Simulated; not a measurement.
## Electronic structure of EuHg₃ (amorphous cell) in real space

The calculation's input:

```
crystal:
  lattice:
    - [7.8284038079, 0.0, 0.0]
    - [0.0, 7.8284038079, 0.0]
    - [0.0, 0.0, 7.8284038079]
  atoms:
    - { symbol: Eu, position: [0.3031534695, 0.422049751, 0.4816166156], spin: 7.56 }
    - { symbol: Eu, position: [0.2568792799, 0.7517654692, 0.0778207027], spin: 7.5 }
    - { symbol: Eu, position: [0.6170439159, -0.0358497149, 0.6809422838], spin: 7.46 }
    - { symbol: Eu, position: [0.6861669654, 0.9671898611, 0.1620615054], spin: 7.5 }
    - { symbol: Hg, position: [0.0735936215, 0.1505604489, 0.194605689] }
    - { symbol: Hg, position: [0.9822789521, 0.7415337382, 0.7716076163] }
    - { symbol: Hg, position: [-0.0343322997, 0.4955680232, 0.20723926] }
    - { symbol: Hg, position: [0.3252477218, -0.0159687822, 0.422946537] }
    - { symbol: Hg, position: [0.51341714, 0.3415988912, 0.1180667288] }
    - { symbol: Hg, position: [-0.0216080249, 0.8268654901, 0.3933158248] }
    - { symbol: Hg, position: [0.6368176176, 0.646786283, 0.9144945674] }
    - { symbol: Hg, position: [0.1882383184, 0.0500713003, 0.7934148659] }
    - { symbol: Hg, position: [0.7435987781, 0.3086349827, 0.8237335985] }
    - { symbol: Hg, position: [0.6375250424, 0.6557878689, 0.4353282245] }
    - { symbol: Hg, position: [0.1340665944, 0.4046512547, 0.8434852254] }
    - { symbol: Hg, position: [0.7155528739, 0.2687680781, 0.4403965178] }
basis:
  ecutwfc: 420
kpoints:
  mp_grid: { grid: [2, 2, 2] }
hamiltonian:
  xc: pbe
scf:
  occupations: { method: gaussian, width: 0.05 }
  lower_state_search: "off"
  n_extra_bands: 112
output:
  forces: true
  stress: true
  eigenvalues: true
  populations: true
  hubbard: { sites: [{ species: Eu, l: f }] }
  dos: { projected: true, de: 0.05 }
  bader: true
  write_density: true
  write_potential: true
  elf: true
  volumetric_format: npy
magnetization:
  spin_polarized: true
checkpoint:
  read: start.run
  write: ck
  compress: false
  write_wavefunctions: false
  write_every: 100000
```

Command:

```sh
dft run input.yaml --threads 8 --pin off --max-ram 14336MiB --backend cpu --events-out ev --progress --plain --runs-dir out
```

Not relaxed (largest force 0.6 eV/Å); no Hubbard U on the f states and no spin–orbit coupling; spin-polarised.

Method: DFT PBE, scalar-relativistic, plane waves, PAW.

The density is the valence pseudo-density of a PAW calculation; it isn't the true density close to the nuclei.

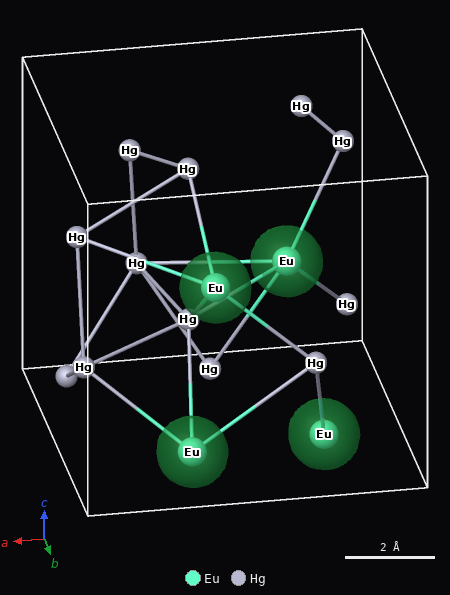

Figure 1. Isosurface of the spin density (up minus down) at +0.4 e/Å³ (green), seen at an oblique angle. Sticks mark near contacts.

Where is the spin, and how is it ordered?

Answer. The spin density sits on Eu: +6.9 μB (×4) in one cell of 16 atoms: parallel moments (a ferromagnetic arrangement) in this solution. The cell of the calculation (16 atoms) carries 29.5 μB of net spin moment.

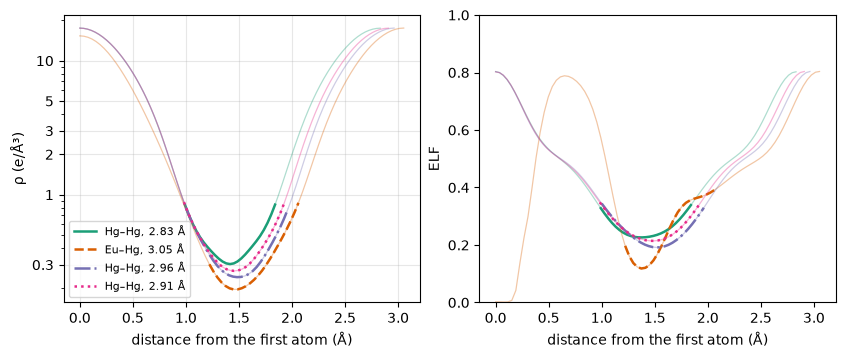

Figure 2. Valence electron density and ELF along straight lines between neighbouring atoms. Thin, pale parts lie inside the atomic spheres.

What can be read from the curves?

Answer. Hg–Hg (2.83 Å): the density is about 0.3 e/Å³ at the midpoint; the ELF is about 0.25 at the midpoint: no localised pair shows between them.
Eu–Hg (3.05 Å): ρ is about 0.2 e/Å³ halfway; the ELF is about 0.15 at the midpoint; no shared electron pair shows on this line.
Hg–Hg (2.96 Å): ρ is about 0.24 e/Å³ halfway; the ELF is about 0.20 at the midpoint; no shared electron pair shows on this line.
Hg–Hg (2.91 Å): the density is about 0.27 e/Å³ at the midpoint; the ELF is about 0.20 at the midpoint; no shared electron pair shows on this line.

Which way does charge flow, and how much by Bader's partition?

Answer. Electrons move from Eu towards Hg. Bader charges: Eu +1.16 to +1.29 and Hg −0.58 to −0.31 e.

Does the calculation give a band gap?

Answer. It is gapless in this calculation (a metal or semimetal).

Run time: the PBE single point behind this (16 atoms in its input) took 56 s (wall time) on 8 threads of Arm Neoverse V2, with a peak memory of 4 GiB. The host was shared, so the time is rough. The program was a development build.
